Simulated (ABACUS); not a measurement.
## Ta: single-point calculation at one volume of an equation of state (part 1 of 2)

System: Ta (Im-3m, 1 atom in the cell).
Method: Kohn-Sham DFT of a periodic cell, SOGGA, PseudoDojo NC SR 0.5 PBE stringent, no spin polarisation (ABACUS 3.10.1).

The structure derives from an entry of the Crystallography Open Database. It belongs to a series of runs on one base structure; here: volume scaled by 1.02.

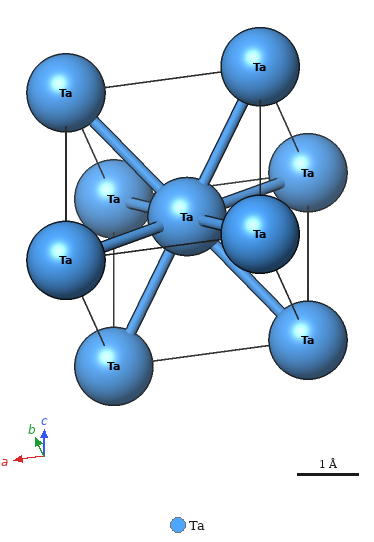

**Figure 1.** The structure as given in the input (ball-and-stick view of the cell 2 times as large as that of the calculation, set on its symmetry axes, seen at an oblique angle). Near neighbours in the crystal (not all of them lie inside the picture): Ta has 8 Ta at 2.88 Å.

**Input file**
```python
"""ABACUS run from a structure file: ASE reads it, the script writes STRU, KPT and INPUT."""
import re
import subprocess
import spglib
from ase import Atoms
from ase.io import read
from ase.units import Bohr

atoms = read("Ta.cif")
cell, frac, numbers = spglib.standardize_cell((atoms.cell[:], atoms.get_scaled_positions(), atoms.numbers), to_primitive=True, symprec=1e-4)
atoms = Atoms(numbers=numbers, cell=cell, scaled_positions=frac, pbc=True)  # the primitive cell
atoms = atoms[(-atoms.numbers).argsort(kind="stable")]  # ABACUS lists atoms element by element
pseudo = {'Ta': 'Ta.upf'}
orbital = {}
magmoms = None
kmesh = [9, 9, 9]
params = {
    'suffix': 'Ta',
    'calculation': 'scf',
    'basis_type': 'pw',
    'pseudo_dir': './',
    'symmetry': 1,
    'dft_functional': 'GGA_X_SOGGA+GGA_C_PBE',
    'ecutwfc': 132,
    'pseudo_rcut': 10,
    'nspin': 1,
    'nbands': 18,
    'ks_solver': 'dav',
    'smearing_method': 'fd',
    'smearing_sigma': 0.00367493,
    'scf_thr': 1e-08,
    'scf_nmax': 100,
    'mixing_type': 'broyden',
    'mixing_beta': 0.7,
    'cal_force': 1,
    'cal_stress': 1,
    'kpar': 4,
}

symbols = atoms.get_chemical_symbols()
elements = list(dict.fromkeys(symbols))
lines = ["ATOMIC_SPECIES"] + [f"{e} {atoms.get_masses()[symbols.index(e)]:.4f} {pseudo[e]}" for e in elements]
if orbital:
    lines += ["", "NUMERICAL_ORBITAL"] + [orbital[e] for e in elements]
lines += ["", "LATTICE_CONSTANT", f"{1 / Bohr:.10f}", "", "LATTICE_VECTORS"]
lines += [" ".join(f"{x:.10f}" for x in v) for v in atoms.cell]
lines += ["", "ATOMIC_POSITIONS", "Direct"]
for e in elements:
    lines += ["", e, "0.0", str(symbols.count(e))]
    for i, p in enumerate(atoms.get_scaled_positions(wrap=False)):
        if symbols[i] == e:
            mag = "" if magmoms is None else " mag " + " ".join(str(x) for x in (magmoms[i] if isinstance(magmoms[i], list) else [magmoms[i]]))
            lines.append(" ".join(f"{x:.10f}" for x in p) + " 1 1 1" + mag)
open("STRU", "w").write("\n".join(lines) + "\n")
open("KPT", "w").write("K_POINTS\n0\nGamma\n%d %d %d 0 0 0\n" % tuple(kmesh))
open("INPUT", "w").write("INPUT_PARAMETERS\n" + "".join(f"{k:<20s}{v}\n" for k, v in params.items()))

done = subprocess.run(['mpirun', '-np', '4', 'abacus'])
if done.returncode:
    raise SystemExit(done.returncode)
log = open("OUT.Ta/running_scf.log").read()
print("final energy (eV):", re.findall(r"FINAL_ETOT_IS (\S+)", log))
```

**File Ta.cif**
```
data_Ta
_cell_length_a 3.32443190
_cell_length_b 3.32443190
_cell_length_c 3.32443190
_cell_angle_alpha 90.00000000
_cell_angle_beta 90.00000000
_cell_angle_gamma 90.00000000
_space_group_name_H-M_alt 'Im-3m'
_space_group_name_Hall '-I 4 2 3'
_space_group_IT_number 229
loop_
_space_group_symop_operation_xyz
'x,y,z'
'-x,-y,-z'
'-y,x,z'
'y,-x,-z'
'-x,-y,z'
'x,y,-z'
'y,-x,z'
'-y,x,-z'
'x,-y,-z'
'-x,y,z'
'-y,-x,-z'
'y,x,z'
'-x,y,-z'
'x,-y,z'
'y,x,-z'
'-y,-x,z'
'z,x,y'
'-z,-x,-y'
'z,-y,x'
'-z,y,-x'
'z,-x,-y'
'-z,x,y'
'z,y,-x'
'-z,-y,x'
'-z,x,-y'
'z,-x,y'
'-z,-y,-x'
'z,y,x'
'-z,-x,y'
'z,x,-y'
'-z,y,x'
'z,-y,-x'
'y,z,x'
'-y,-z,-x'
'x,z,-y'
'-x,-z,y'
'-y,z,-x'
'y,-z,x'
'-x,z,y'
'x,-z,-y'
'-y,-z,x'
'y,z,-x'
'-x,-z,-y'
'x,z,y'
'y,-z,-x'
'-y,z,x'
'x,-z,y'
'-x,z,-y'
'x+1/2,y+1/2,z+1/2'
'-x+1/2,-y+1/2,-z+1/2'
'-y+1/2,x+1/2,z+1/2'
'y+1/2,-x+1/2,-z+1/2'
'-x+1/2,-y+1/2,z+1/2'
'x+1/2,y+1/2,-z+1/2'
'y+1/2,-x+1/2,z+1/2'
'-y+1/2,x+1/2,-z+1/2'
'x+1/2,-y+1/2,-z+1/2'
'-x+1/2,y+1/2,z+1/2'
'-y+1/2,-x+1/2,-z+1/2'
'y+1/2,x+1/2,z+1/2'
'-x+1/2,y+1/2,-z+1/2'
'x+1/2,-y+1/2,z+1/2'
'y+1/2,x+1/2,-z+1/2'
'-y+1/2,-x+1/2,z+1/2'
'z+1/2,x+1/2,y+1/2'
'-z+1/2,-x+1/2,-y+1/2'
'z+1/2,-y+1/2,x+1/2'
'-z+1/2,y+1/2,-x+1/2'
'z+1/2,-x+1/2,-y+1/2'
'-z+1/2,x+1/2,y+1/2'
'z+1/2,y+1/2,-x+1/2'
'-z+1/2,-y+1/2,x+1/2'
'-z+1/2,x+1/2,-y+1/2'
'z+1/2,-x+1/2,y+1/2'
'-z+1/2,-y+1/2,-x+1/2'
'z+1/2,y+1/2,x+1/2'
'-z+1/2,-x+1/2,y+1/2'
'z+1/2,x+1/2,-y+1/2'
'-z+1/2,y+1/2,x+1/2'
'z+1/2,-y+1/2,-x+1/2'
'y+1/2,z+1/2,x+1/2'
'-y+1/2,-z+1/2,-x+1/2'
'x+1/2,z+1/2,-y+1/2'
'-x+1/2,-z+1/2,y+1/2'
'-y+1/2,z+1/2,-x+1/2'
'y+1/2,-z+1/2,x+1/2'
'-x+1/2,z+1/2,y+1/2'
'x+1/2,-z+1/2,-y+1/2'
'-y+1/2,-z+1/2,x+1/2'
'y+1/2,z+1/2,-x+1/2'
'-x+1/2,-z+1/2,-y+1/2'
'x+1/2,z+1/2,y+1/2'
'y+1/2,-z+1/2,-x+1/2'
'-y+1/2,z+1/2,x+1/2'
'x+1/2,-z+1/2,y+1/2'
'-x+1/2,z+1/2,-y+1/2'
loop_
_atom_site_label
_atom_site_type_symbol
_atom_site_symmetry_multiplicity
_atom_site_Wyckoff_symbol
_atom_site_fract_x
_atom_site_fract_y
_atom_site_fract_z
_atom_site_occupancy
Ta1 Ta 2 a 0.0000000000 0.0000000000 0.0000000000 1
```

**File INPUT**
```
INPUT_PARAMETERS
suffix              Ta
calculation         scf
basis_type          pw
pseudo_dir          ./
symmetry            1
dft_functional      GGA_X_SOGGA+GGA_C_PBE
ecutwfc             132
pseudo_rcut         10
nspin               1
nbands              18
ks_solver           dav
smearing_method     fd
smearing_sigma      0.00367493
scf_thr             1e-08
scf_nmax            100
mixing_type         broyden
mixing_beta         0.7
cal_force           1
cal_stress          1
kpar                4
```

**File STRU**
```
ATOMIC_SPECIES
Ta 180.9479 Ta.upf

LATTICE_CONSTANT
1.8897261258

LATTICE_VECTORS
-1.6622159500 1.6622159500 1.6622159500
1.6622159500 -1.6622159500 1.6622159500
1.6622159500 1.6622159500 -1.6622159500

ATOMIC_POSITIONS
Direct

Ta
0.0
1
-0.0000000000 0.0000000000 0.0000000000 1 1 1
```

**File KPT**
```
K_POINTS
0
Gamma
9 9 9 0 0 0
```

Hardware: 4 threads of Intel Xeon (Emerald Rapids), 16 GiB of memory available, shared host.

Launched with:
```bash
OMP_NUM_THREADS=1 python run_abacus.py > log
```

**What the program printed**
```
ABACUS v3.10.1

               Atomic-orbital Based Ab-initio Computation at UStc

 ------------------------------------------------------------------------------------

 READING GENERAL INFORMATION
                           global_out_dir = OUT.Ta/
                           global_in_card = INPUT
                               pseudo_dir = ./
                              orbital_dir =
                                    DSIZE = 4
                                    GSIZE = 1

 READING UNITCELL INFORMATION
                                    ntype = 1
                  lattice constant (Bohr) = 1.88973
              lattice constant (Angstrom) = 1

 READING ATOM TYPE 1
                               atom label = Ta
                      L=0, number of zeta = 1
                      L=1, number of zeta = 1
                      L=2, number of zeta = 1
             number of atom for this type = 1

                        TOTAL ATOM NUMBER = 1
DIRECT COORDINATES
    atom                   x                   y                   z     mag                  vx                  vy                  vz
taud_Ta1            0.0000000000        0.0000000000        0.0000000000  0.0000        0.0000000000        0.0000000000        0.0000000000

                          Volume (Bohr^3) = 123.971
                             Volume (A^3) = 18.3705

 Lattice vectors: (Cartesian coordinate: in unit of a_0)
             -1.66222            +1.66222            +1.66222
             +1.66222            -1.66222            +1.66222
             +1.66222            +1.66222            -1.66222
 Reciprocal vectors: (Cartesian coordinate: in unit of 2 pi/a_0)
                   +0           +0.300803           +0.300803
            +0.300803                  +0           +0.300803
            +0.300803           +0.300803                  +0
 The esolver type has been set to : ksdft_pw

                PAO radial cut off (Bohr) = 10

 Read in pseudopotential file is Ta.upf
                     pseudopotential type = NC
          exchange-correlation functional = PBE
                 nonlocal core correction = 1
                        valence electrons = 27
                                     lmax = 3
                           number of zeta = 5
                     number of projectors = 8
                           L of projector = 0
                           L of projector = 0
                           L of projector = 1
                           L of projector = 1
                           L of projector = 2
                           L of projector = 2
                           L of projector = 3
                           L of projector = 3
 XC functional updated to : GGA_X_SOGGA+GGA_C_PBE
          exchange-correlation functional = GGA_X_SOGGA+GGA_C_PBE
     initial pseudo atomic orbital number = 17

 SETUP THE ELECTRONS NUMBER
            electron number of element Ta = 27
      total electron number of element Ta = 27
            AUTOSET number of electrons:  = 27
                           occupied bands = 14
                                   NBANDS = 18
                                   NLOCAL = 9

%%%%%%%%%%%%%%%%%%%%%%%%%%%%%%%%%%%%%%%%%%%%%%%%%%%%%%%%%%%%%%%%%%%%%%%%%%%%%%%%%%%%%%%%%%%%%%%%%%%%%%%%%%
 Warning: the number of valence electrons in pseudopotential > 5 for Ta: [Xe] 4f14 5d3 6s2
 Pseudopotentials with additional electrons can yield (more) accurate outcomes, but may be less efficient.
 If you're confident that your chosen pseudopotential is appropriate, you can safely ignore this warning.
%%%%%%%%%%%%%%%%%%%%%%%%%%%%%%%%%%%%%%%%%%%%%%%%%%%%%%%%%%%%%%%%%%%%%%%%%%%%%%%%%%%%%%%%%%%%%%%%%%%%%%%%%%

 SETUP THE PLANE WAVE BASIS
 energy cutoff for charge/potential (unit:Ry) = 528
            fft grid for charge/potential = [ 40, 40, 40 ]
                        fft grid division = [ 1, 1, 1 ]
        big fft grid for charge/potential = [ 40, 40, 40 ]
                                     nbxx = 64000
                                     nrxx = 64000

 SETUP PLANE WAVES FOR CHARGE/POTENTIAL
                    number of plane waves = 25267
                         number of sticks = 1159

 PARALLEL PW FOR CHARGE/POTENTIAL
     PROC   COLUMNS(POT)             PW
        1           1159          25267
 --------------- sum -------------------
        1           1159          25267
                            number of |g| = 243
                                  max |g| = 47.5939
                                  min |g| = 0

----------- Double Check Mixing Parameters Begin ------------
mixing_type: broyden
mixing_beta: 0.7
mixing_gg0: 1
mixing_gg0_min: 0.1
mixing_ndim: 8
----------- Double Check Mixing Parameters End ------------

 LATTICE VECTORS: (CARTESIAN COORDINATE: IN UNIT OF A0)
             -1.66222            +1.66222            +1.66222
             +1.66222            -1.66222            +1.66222
             +1.66222            +1.66222            -1.66222
                       right hand lattice = 1
                                   NORM_A = 2.87904
                                   NORM_B = 2.87904
                                   NORM_C = 2.87904
                           ALPHA (DEGREE) = 109.471
                           BETA  (DEGREE) = 109.471
                           GAMMA (DEGREE) = 109.471

 The lattice vectors have been changed (STRU_SIMPLE.cif)

(for optimal symmetric configuration:)
                             BRAVAIS TYPE = 2
                     BRAVAIS LATTICE NAME = 02. Cubic I (body-centered)
                                    ibrav = 2
                                    IBRAV = 2
                                  BRAVAIS = BODY CENTERED CUBIC
                       LATTICE CONSTANT A = 3.32443
Original cell was already a primitive cell.
                        ROTATION MATRICES = 48
              PURE POINT GROUP OPERATIONS = 48
                   SPACE GROUP OPERATIONS = 48
                              POINT GROUP = O_h
               POINT GROUP IN SPACE GROUP = O_h

 SETUP K-POINTS
                                    nspin = 1
                   Input type of k points = Monkhorst-Pack(Gamma)
                                   nkstot = 729
                       right hand lattice = 1
(for reciprocal lattice: )
                             BRAVAIS TYPE = 3
                     BRAVAIS LATTICE NAME = 03. Cubic F (face-centered)
                                    ibrav = 3
                       right hand lattice = 1
(for k-lattice: )
                             BRAVAIS TYPE = 3
                     BRAVAIS LATTICE NAME = 03. Cubic F (face-centered)
                                    ibrav = 3
                       right hand lattice = 1
                        ROTATION MATRICES = 48
                               nkstot_ibz = 35
K-POINTS REDUCTION ACCORDING TO SYMMETRY
     IBZ    DIRECT_X    DIRECT_Y    DIRECT_Z  WEIGHT  ibz2bz
       1  0.00000000  0.00000000  0.00000000  0.0014       0
       2 -0.11111111  0.11111111  0.00000000  0.0165       1
       3 -0.22222222  0.22222222  0.00000000  0.0165       2
       4 -0.33333333  0.33333333  0.00000000  0.0165       3
       5 -0.44444444  0.44444444  0.00000000  0.0165       4
       6 -0.22222222  0.11111111  0.11111111  0.0329      10
       7 -0.11111111 -0.22222222  0.33333333  0.0658      11
       8 -0.44444444  0.33333333  0.11111111  0.0658      12
       9  0.44444444  0.44444444  0.11111111  0.0329      13
      10 -0.22222222 -0.22222222  0.44444444  0.0329      20
      11  0.44444444  0.33333333  0.22222222  0.0658      21
      12  0.33333333  0.33333333  0.33333333  0.0110      30
      13 -0.11111111 -0.11111111  0.33333333  0.0110      91
      14 -0.11111111 -0.22222222  0.44444444  0.0329      92
      15  0.44444444  0.33333333  0.11111111  0.0329      93
      16 -0.11111111  0.11111111  0.11111111  0.0082      98
      17  0.44444444  0.22222222  0.22222222  0.0329     101
      18  0.33333333  0.33333333  0.22222222  0.0329     102
      19 -0.22222222  0.22222222  0.11111111  0.0329     106
      20 -0.33333333  0.33333333  0.11111111  0.0329     114
      21 -0.33333333  0.22222222  0.22222222  0.0329     115
      22 -0.44444444  0.44444444  0.11111111  0.0329     122
      23 -0.44444444  0.33333333  0.22222222  0.0658     123
      24  0.44444444  0.44444444  0.22222222  0.0329     131
      25  0.44444444  0.33333333  0.33333333  0.0329     132
      26  0.22222222  0.22222222  0.33333333  0.0110     182
      27 -0.22222222  0.22222222  0.22222222  0.0082     187
      28 -0.33333333  0.33333333  0.22222222  0.0329     195
      29 -0.44444444  0.44444444  0.22222222  0.0329     203
      30 -0.44444444  0.33333333  0.33333333  0.0329     204
[... 5 further k points ...]

                               nkstot now = 35
[... K-POINTS DIRECT COORDINATES: 35 rows ...]
```
